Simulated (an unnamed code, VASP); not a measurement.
# Cross-check of SnTe between VASP and the unnamed code, part 2 of 2

Wanted: the spread between two codes on one cell, functional and k mesh.  The cell comes out of the VASP series on this material, whose earlier steps may have relaxed, scaled or displaced it; both programs get it as it stands.

VASP 6.6.1 and the unnamed code.

So far. Step 3 (VASP: single point, PBE with D3(BJ)): The run ends at a pressure of 0.01 GPa. Step 5 (VASP: band structure, PBE with D3(BJ)): The run ends at a pressure of 0.06 GPa.

## (6) the unnamed code: band structure, PBE with D3(BJ)

Level of this step: the unnamed code beside VASP: Kohn-Sham DFT, plane waves, PBE with D3(BJ) (unnamed code).

The same cell, functional, mesh and smearing now go to the unnamed code, which takes its cutoff from its data sets.

The cell comes out of the VASP series on this material, whose earlier steps may have relaxed, scaled or displaced it; both programs get it as it stands.

File input.yaml:

```yaml
crystal:
  lattice:
    - [0.0, 3.15085, 3.15085]
    - [3.15085, 0.0, 3.15085]
    - [3.15085, 3.15085, 0.0]
  atoms:
    - { symbol: Sn, position: [0.0, 0.0, 0.0] }
    - { symbol: Te, position: [0.5, 0.5, 0.5] }
hamiltonian:
  xc: pbe
  pseudopotentials: { kind: paw }
  dispersion: d3bj
kpoints:
  mp_grid: { grid: [7, 7, 7] }
  band_path:
    path:
      - [0.0, 0.0, 0.0]
      - [0.16667, 0.0, 0.16667]
      - [0.33333, 0.0, 0.33333]
      - [0.5, 0.0, 0.5]
      - [0.5, 0.08333, 0.58333]
      - [0.5, 0.18333, 0.68333]
      - [0.5, 0.25, 0.75]
      - [0.45, 0.3, 0.75]
      - [0.40833, 0.34167, 0.75]
      - [0.35, 0.35, 0.7]
      - [0.225, 0.225, 0.45]
      - [0.075, 0.075, 0.15]
      - [0.03333, 0.03333, 0.03333]
      - [0.23333, 0.23333, 0.23333]
      - [0.4, 0.4, 0.4]
      - [0.5, 0.5, 0.5]
      - [0.50833, 0.48333, 0.50833]
      - [0.51667, 0.46667, 0.51667]
      - [0.55833, 0.38333, 0.55833]
      - [0.60833, 0.28333, 0.60833]
      - [0.60833, 0.25, 0.64167]
      - [0.55833, 0.25, 0.69167]
      - [0.51667, 0.25, 0.73333]
      - [0.5, 0.3, 0.7]
      - [0.5, 0.38333, 0.61667]
      - [0.5, 0.48333, 0.51667]
      - [0.475, 0.475, 0.55]
      - [0.425, 0.425, 0.65]
      - [0.38333, 0.38333, 0.73333]
      - [0.59167, 0.18333, 0.59167]
      - [0.55, 0.1, 0.55]
      - [0.5, 0.0, 0.5]
    npoints: 1
scf:
  occupations: { method: gaussian, width: 0.05 }
  n_extra_bands: 7
output:
  forces: true
  stress: true
  eigenvalues: true
  write_density: true
  write_potential: true
  elf: true
  volumetric_format: npy
```

Launch:

```
$ dft run input.yaml --threads 2 --pin off --max-ram 4608MiB --backend cpu --events-out ev --progress --plain --runs-dir out
```

Numbers of over 12 decimals in the logs are rounded to 6 here.

The program printed:

```text
[...]
Crystal: 2 atoms, lattice volume = 62.562 Å³
Basis set: ecut = 420 eV, 1243 PW (Γ), exchange–correlation on 60×60×60 points (8 copies of the dense FFT grid, shifted against one another)
Bands: 22, of which v1, the nominal top of the filled ones, is band 15 counted from 1 (14 counted from 0)
Symmetry: 48 space group operations
[...]
k-points: 20 of 343
[...]
k-point 0: bands = [... 11 lower, 5.0068, 7.5396, 7.5396, 7.5396, 13.0395, 13.0395, 13.0395, 14.4608, ... 3 higher]
  k-point 1: bands = [... 11 lower, 4.1235, 7.5702, 7.5702, 8.1482, 12.2046, 12.2046, 12.2434, 14.4118, ... 3 higher]
  k-point 2: bands = [... 11 lower, 2.6535, 7.6819, 7.6819, 8.8964, 10.9779, 10.9779, 11.0478, 15.1008, ... 3 higher]
  k-point 19: bands = [... 11 lower, 2.2044, 4.7363, 5.4549, 8.4590, 10.8807, 13.8196, 14.7298, 14.9626, ... 3 higher]
[key lines of the parts left out:]
SCF converged after 6 iterations
Free energy (F): -13005.530872 eV
Fermi energy:    9.776659 eV
P = ⅓ Tr σ = 0.0926 GPa (0.926 kbar)
```

The job ended after 3.4 s (2 threads of Arm Neoverse N1, shared host; peak memory 0.3 GiB; 6 s of CPU time).

## (7) Differences

Both answers:

| quantity | unnamed code | VASP | difference |
| --- | --- | --- | --- |
| pressure (GPa) | 0.09 | 0.06 | +0.04 |
| gap over the path points (eV) | 0.059 | 0.059 | 0.000 |

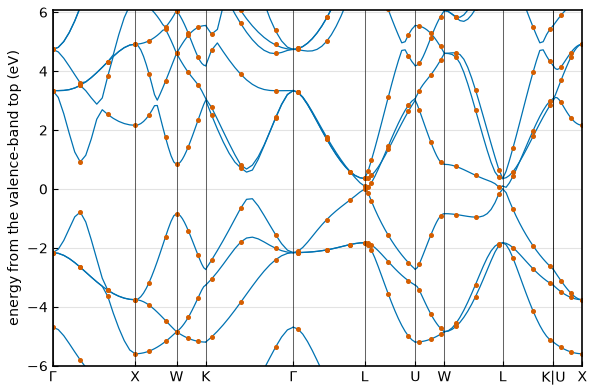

Bands from VASP (lines) and levels from the unnamed code (dots). Dots without a line are higher empty bands that the VASP plot leaves out.

Levels at points of the path, from each program's valence-band top (eV; 4 filled, then empty):

| k (reciprocal lattice) | unnamed code | VASP |
| --- | --- | --- |
| 0.000 0.000 0.000 | -4.69 -2.16 -2.16 -2.16 3.34 3.34 3.34 | -4.69 -2.16 -2.16 -2.16 3.34 3.34 3.34 |
| 0.167 0.000 0.167 | -5.80 -2.66 -2.66 -0.79 0.92 3.52 3.52 | -5.80 -2.65 -2.65 -0.78 0.92 3.52 3.52 |
| 0.333 0.000 0.333 | -6.67 -3.64 -3.44 -3.44 2.54 3.83 4.32 | -6.67 -3.64 -3.43 -3.43 2.53 3.83 4.32 |
| 0.500 0.000 0.500 | -6.48 -5.59 -3.76 -3.76 2.17 4.91 4.91 | -6.48 -5.59 -3.76 -3.76 2.16 4.92 4.92 |
| 0.500 0.083 0.583 | -6.77 -5.50 -3.94 -3.18 2.52 3.91 5.03 | -6.77 -5.50 -3.94 -3.18 2.51 3.91 5.03 |
| 0.500 0.183 0.683 | -7.27 -5.17 -4.46 -1.62 1.75 3.67 5.42 | -7.27 -5.17 -4.46 -1.62 1.75 3.66 5.42 |
| 0.500 0.250 0.750 | -7.38 -4.84 -4.84 -0.84 0.84 4.61 4.61 | -7.38 -4.84 -4.84 -0.84 0.84 4.60 4.60 |
| 0.450 0.300 0.750 | -7.40 -5.07 -4.36 -1.41 1.43 3.97 5.21 | -7.40 -5.07 -4.36 -1.41 1.43 3.96 5.21 |
| 0.408 0.342 0.750 | -7.42 -5.17 -3.70 -2.24 2.33 3.55 4.49 | -7.43 -5.17 -3.70 -2.24 2.33 3.54 4.49 |
| 0.350 0.350 0.700 | -7.62 -5.03 -3.06 -2.41 2.51 2.77 4.72 | -7.62 -5.03 -3.05 -2.41 2.51 2.77 4.71 |

Among the levels compared (up to four filled and three empty ones at each point), filled levels agree within 4 meV and empty ones within 12 meV. The unnamed code's pressure holds a Pulay correction of 0.03 GPa; VASP's holds none.

## (8) VASP: band structure, PBE with D3(BJ), spin-orbit coupling

Levels along a path test the potential and the projectors away from the mesh points.

File INCAR:

```
SYSTEM = SnTe
PREC = Accurate
ENCUT = 400
EDIFF = 1E-06
NELM = 100
ISMEAR = 0
SIGMA = 0.05
LREAL = .FALSE.
ALGO = Normal
GGA = PE
IVDW = 12
LNONCOLLINEAR = .TRUE.
MAGMOM = 0 0 0 0 0 0
NBANDS = 32
GGA_COMPAT = .FALSE.
LASPH = .TRUE.
LSORBIT = .TRUE.
LORBIT = 11
LWAVE = .FALSE.
LCHARG = .FALSE.
KPAR = 2
```

File POSCAR:

```
SnTe
1.0
    0.0000000000      3.1508500000      3.1508500000
    3.1508500000      0.0000000000      3.1508500000
    3.1508500000      3.1508500000      0.0000000000
Sn Te
1 1
Direct
    0.0000000000      0.0000000000      0.0000000000
    0.5000000000      0.5000000000      0.5000000000
```

File KPOINTS:

```
Automatic mesh
0
Gamma
6 6 6
0 0 0
```

File KPOINTS_OPT:

```
Line mode
16
Line-mode
Reciprocal
  0.00000000   0.00000000   0.00000000 GAMMA
  0.50000000   0.00000000   0.50000000 X

  0.50000000   0.00000000   0.50000000 X
  0.50000000   0.25000000   0.75000000 W

  0.50000000   0.25000000   0.75000000 W
  0.37500000   0.37500000   0.75000000 K

  0.37500000   0.37500000   0.75000000 K
  0.00000000   0.00000000   0.00000000 GAMMA

  0.00000000   0.00000000   0.00000000 GAMMA
  0.50000000   0.50000000   0.50000000 L

  0.50000000   0.50000000   0.50000000 L
  0.62500000   0.25000000   0.62500000 U

  0.62500000   0.25000000   0.62500000 U
  0.50000000   0.25000000   0.75000000 W

  0.50000000   0.25000000   0.75000000 W
  0.50000000   0.50000000   0.50000000 L

  0.50000000   0.50000000   0.50000000 L
  0.37500000   0.37500000   0.75000000 K

  0.62500000   0.25000000   0.62500000 U
  0.50000000   0.00000000   0.50000000 X
```

Potentials, in the order of the species: Sn_d and Te (PBE family, release 64).

Launch:

```
$ mpirun -np 2 vasp_ncl
```

The program printed:

```text
[... set-up lines as in an earlier step ...]
 entering main loop
       N       E                     dE             d eps       ncg     rms          rms(c)
DAV:   1     0.158017930520E+03    0.15802E+03   -0.78737E+03  1064   0.125E+03
DAV:   2     0.126995599477E+02   -0.14532E+03   -0.13984E+03  1064   0.373E+02
DAV:   3    -0.689440201079E+01   -0.19594E+02   -0.19293E+02  1288   0.124E+02
DAV:   4    -0.770846522421E+01   -0.81406E+00   -0.81296E+00  1168   0.274E+01
[...]
DAV:  11    -0.769089946985E+01   -0.84640E-05   -0.10037E-05  1312   0.275E-02    0.160E-02
DAV:  12    -0.769090377377E+01   -0.43039E-05   -0.60416E-06   992   0.134E-02    0.125E-02
DAV:  13    -0.769090459552E+01   -0.82175E-06   -0.53787E-07   776   0.879E-03
   1 F= -.84927379E+01 E0= -.84927371E+01  d E =-.166799E-05  mag=    -0.0000     0.0000    -0.0000
 Start KPOINTS_OPT (optional k-point list driver)
k-point batch [1-16\160]
       N       E                     dE             ncg
DAV:   1     0.581417602555E+03   -0.33490E+04     1104
DAV:   2    -0.180782396342E+04   -0.23892E+04     1056
DAV:   3    -0.212685120889E+04   -0.31903E+03     1296
DAV:   4    -0.213991078742E+04   -0.13060E+02     1200
DAV:   5    -0.214042104830E+04   -0.51026E+00     1536
DAV:   6    -0.214042731823E+04   -0.62699E-02     1336
DAV:   7    -0.214042746841E+04   -0.15018E-03     1568
DAV:   8    -0.214042747086E+04   -0.24542E-05     1144
DAV:   9    -0.214042747096E+04   -0.95481E-07      816
[...]
k-point batch [145-160\160]
       N       E                     dE             ncg
DAV:   1     0.436045821532E+03   -0.83956E+04     1080
DAV:   2    -0.194433394852E+04   -0.23804E+04     1024
DAV:   3    -0.224030187852E+04   -0.29597E+03     1328
DAV:   4    -0.225158260831E+04   -0.11281E+02     1168
DAV:   5    -0.225206423671E+04   -0.48163E+00     1584
DAV:   6    -0.225206898641E+04   -0.47497E-02     1296
DAV:   7    -0.225206922406E+04   -0.23766E-03     1592
DAV:   8    -0.225206922755E+04   -0.34921E-05     1056
DAV:   9    -0.225206922783E+04   -0.28019E-06      832
```

From OUTCAR (step 8):

```text
 Edisp (eV)   -0.80183

  Total       0.03150     0.03150     0.03150     0.00000     0.00000    -0.00000
  in kB       0.80678     0.80678     0.80678     0.00000     0.00000    -0.00000
  external pressure =        0.81 kB  Pullay stress =        0.00 kB

 POSITION                                       TOTAL-FORCE (eV/Angst)
 -----------------------------------------------------------------------------------
      0.00000      0.00000      0.00000        -0.000000     -0.000000     -0.000000
      3.15085      3.15085      3.15085         0.000000      0.000000      0.000000
 -----------------------------------------------------------------------------------
    total drift:                               -0.000000      0.000000      0.000000

  FREE ENERGIE OF THE ION-ELECTRON SYSTEM (eV)
  ---------------------------------------------------
  free  energy   TOTEN  =        -8.4927378915 eV

  energy  without entropy=       -8.4927362235  energy(sigma->0) =       -8.49273706

 magnetization (x)
# of ion       s       p       d       tot
------------------------------------------
    1        0.000   0.000  -0.000   0.000
    2       -0.000  -0.000   0.000  -0.000
--------------------------------------------------
tot         -0.000  -0.000  -0.000  -0.000

 magnetization (y)
# of ion       s       p       d       tot
------------------------------------------
    1        0.000  -0.000   0.000   0.000
    2        0.000  -0.000   0.000  -0.000
--------------------------------------------------
tot          0.000  -0.000   0.000   0.000

 magnetization (z)
# of ion       s       p       d       tot
------------------------------------------
    1        0.000   0.000   0.000   0.000
    2        0.000   0.000   0.000   0.000
--------------------------------------------------
tot          0.000   0.000   0.000   0.000

[... 1 part as in an earlier step ...]

[... 2 further parts left out ...]
[key lines of the parts left out:]
E-fermi :   6.9710
```

The run ends at a pressure of 0.08 GPa.

## (9) the unnamed code: band structure, PBE with D3(BJ), spin-orbit coupling

The same cell, functional, mesh and smearing now go to the unnamed code, which takes its cutoff from its data sets.

The cell comes out of the VASP series on this material, whose earlier steps may have relaxed, scaled or displaced it; both programs get it as it stands.

Changes to input.yaml since step 6:

```diff
@@ -10,6 +10,9 @@
   xc: pbe
-  pseudopotentials: { kind: paw }
+  pseudopotentials: { kind: paw_fr }
   dispersion: d3bj
+magnetization:
+  noncollinear: true
+  spin_orbit: true
 kpoints:
-  mp_grid: { grid: [7, 7, 7] }
+  mp_grid: { grid: [6, 6, 6] }
   band_path:
@@ -51,3 +54,3 @@
   occupations: { method: gaussian, width: 0.05 }
-  n_extra_bands: 7
+  n_extra_bands: 14
 output:
@@ -56,5 +59 @@
   eigenvalues: true
-  write_density: true
-  write_potential: true
-  elf: true
-  volumetric_format: npy
```

Launch:

```
$ dft run input.yaml --threads 2 --pin off --max-ram 4608MiB --backend cpu --events-out ev --progress --plain --runs-dir out
```

The program printed:

```text
[...]
non-collinear run that drives no moment, with spin-orbit: no starting moment large enough to seed its density (crystal.atoms[].spin), no starting occupations that ask for one, no magnetisation constraint and no magnetic field, so the semilocal B_xc is pinned to zero
Crystal: 2 atoms, lattice volume = 62.562 Å³
[...]
k-point 1: bands = [... 26 lower, 7.8415, 7.8415, 8.3892, 8.3892, 11.5519, 11.5519, 12.1963, 12.1963, ... 10 higher]
  k-point 2: bands = [... 26 lower, 7.9897, 7.9897, 9.1263, 9.1263, 10.3080, 10.3080, 10.8157, 10.8157, ... 10 higher]
  k-point 15: bands = [... 26 lower, 5.3087, 5.3087, 7.7924, 7.7924, 11.7611, 11.7611, 13.1397, 13.1397, ... 10 higher]
[key lines of the parts left out:]
SCF converged after 7 iterations
Magnetization: |M| = 0.0000 μB,  M = (+0.0000, +0.0000, +0.0000) μB
Free energy (F): -13010.378031 eV
Fermi energy:    9.698399 eV
P = ⅓ Tr σ = 0.1024 GPa (1.024 kbar)
```

Elapsed: 20 s, on 2 threads; peak memory 0.49 GiB; 38 s of CPU time.

## (10) Comparison

What differs besides the data sets and the points named for the pairs above, as far as they apply: spin-orbit coupling enters by fully relativistic files in the unnamed code and inside the spheres in VASP; the data sets hold 30 valence electrons in the unnamed code (fully relativistic PAW (standard-fr) files) and 20 in VASP. Total energies have different zeros and are not compared.

Both answers:

| quantity | unnamed code | VASP | difference |
| --- | --- | --- | --- |
| pressure (GPa) | 0.10 | 0.08 | +0.02 |
| gap over the path points (eV) | 0.198 | 0.190 | +0.008 |

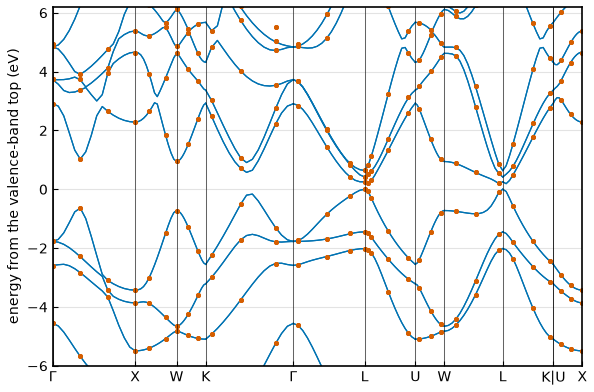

Bands from VASP (lines) and levels from the unnamed code (dots). Dots without a line are higher empty bands that the VASP plot leaves out.

Levels at points of the path, from each program's valence-band top (eV; 8 filled, then empty):

| k (reciprocal lattice) | unnamed code | VASP |
| --- | --- | --- |
| 0.000 0.000 0.000 | -4.55 -4.55 -2.60 -2.60 -1.76 -1.76 -1.76 -1.76 2.89 2.89 3.73 3.73 3.73 3.73 | -4.56 -4.56 -2.59 -2.59 -1.77 -1.77 -1.77 -1.77 2.91 2.91 3.73 3.73 3.73 3.73 |
| 0.167 0.000 0.167 | -5.67 -5.67 -2.84 -2.84 -2.28 -2.28 -0.64 -0.64 1.03 1.03 3.37 3.37 3.74 3.74 | -5.68 -5.68 -2.83 -2.83 -2.29 -2.29 -0.64 -0.64 1.03 1.03 3.37 3.37 3.72 3.72 |
| 0.333 0.000 0.333 | -6.54 -6.54 -3.67 -3.67 -3.42 -3.42 -3.09 -3.09 2.67 2.67 3.94 3.94 4.11 4.11 | -6.55 -6.55 -3.66 -3.66 -3.43 -3.43 -3.10 -3.10 2.65 2.65 3.94 3.94 4.12 4.12 |
| 0.500 0.000 0.500 | -6.34 -6.34 -5.49 -5.49 -3.87 -3.87 -3.42 -3.42 2.30 2.30 4.64 4.64 5.39 5.39 | -6.35 -6.35 -5.49 -5.49 -3.86 -3.86 -3.43 -3.43 2.28 2.28 4.66 4.66 5.38 5.38 |
| 0.500 0.083 0.583 | -6.64 -6.64 -5.40 -5.40 -3.88 -3.88 -3.01 -3.01 2.65 2.65 3.93 3.93 5.22 5.22 | -6.65 -6.65 -5.40 -5.40 -3.88 -3.88 -3.01 -3.01 2.63 2.63 3.93 3.93 5.22 5.22 |
| 0.500 0.183 0.683 | -7.13 -7.13 -5.07 -5.07 -4.35 -4.35 -1.50 -1.50 1.85 1.85 3.80 3.80 5.50 5.50 | -7.15 -7.15 -5.08 -5.08 -4.36 -4.36 -1.50 -1.50 1.84 1.84 3.78 3.78 5.50 5.50 |
| 0.500 0.250 0.750 | -7.25 -7.25 -4.82 -4.82 -4.65 -4.65 -0.72 -0.72 0.95 0.95 4.63 4.63 4.85 4.85 | -7.26 -7.26 -4.83 -4.83 -4.66 -4.66 -0.72 -0.72 0.94 0.94 4.62 4.62 4.83 4.83 |
| 0.450 0.300 0.750 | -7.27 -7.27 -4.97 -4.97 -4.24 -4.24 -1.28 -1.28 1.53 1.53 4.09 4.09 5.32 5.32 | -7.28 -7.28 -4.97 -4.97 -4.25 -4.25 -1.29 -1.29 1.53 1.53 4.08 4.08 5.32 5.32 |
| 0.408 0.342 0.750 | -7.29 -7.29 -5.07 -5.07 -3.61 -3.61 -2.10 -2.10 2.40 2.40 3.69 3.69 4.63 4.63 | -7.31 -7.31 -5.07 -5.07 -3.61 -3.61 -2.10 -2.10 2.40 2.40 3.68 3.68 4.62 4.62 |
| 0.350 0.350 0.700 | -7.49 -7.49 -4.92 -4.92 -2.99 -2.99 -2.24 -2.24 2.48 2.48 3.03 3.03 4.84 4.84 | -7.50 -7.50 -4.92 -4.92 -2.99 -2.99 -2.25 -2.25 2.48 2.48 3.02 3.02 4.82 4.82 |

Among the levels compared (up to four filled and three empty ones at each point), filled levels agree within 18 meV and empty ones within 24 meV. The unnamed code's pressure holds a Pulay correction of 0.03 GPa; VASP's holds none.

## (11) Further runs

An all-electron run, which needs no data sets, serves as referee.

| run | difference in gap over the path points (eV) |
| --- | --- |
| as above | 0.0078 |
| unnamed code's all-electron LAPW method | 0.0079 |

The further unnamed-code run took 90 s on 2 threads of Arm Neoverse N1, shared host.

## (12) Summary of results

```yaml
difference_in_gap_on_the_k_mesh_single_point_pbe_with_d3_bj: 7.0e-4 eV
difference_in_gap_over_the_path_points_band_structure_pbe_with_d3_bj: 0 eV
difference_in_gap_over_the_path_points_band_structure_pbe_with_d3_bj_spin_orbit_coupling: 0.0078 eV
```

**Reading.** The difference in gap over the path points is 0.0078 eV (band structure, PBE with D3(BJ), spin-orbit coupling), within the 0.08 eV picked in this series as the mark of a large difference. For band structure, PBE with D3(BJ), spin-orbit coupling: no further run halves the difference in gap over the path points; only the unnamed code's side was varied. The all-electron run, which needs no data set, lies 0.0079 eV from VASP and 1.0e-4 eV from the unnamed code's PAW result, so it sides with the unnamed code. How closely two codes agree says nothing of how well the functional describes the real material.

[Lines on the potential files, build, host, timing and source positions are cut from VASP's logs without a mark.]

[Logs are printed without paths, hosts, clocks, repeated set-up lines and the standing remarks that a program may print on its own settings, such as how far it seeks lower states.]

[Hosts, paths, dates, database ids (printed as entryN), source tags and the programs' standing remarks are cut or masked in the printed files.]
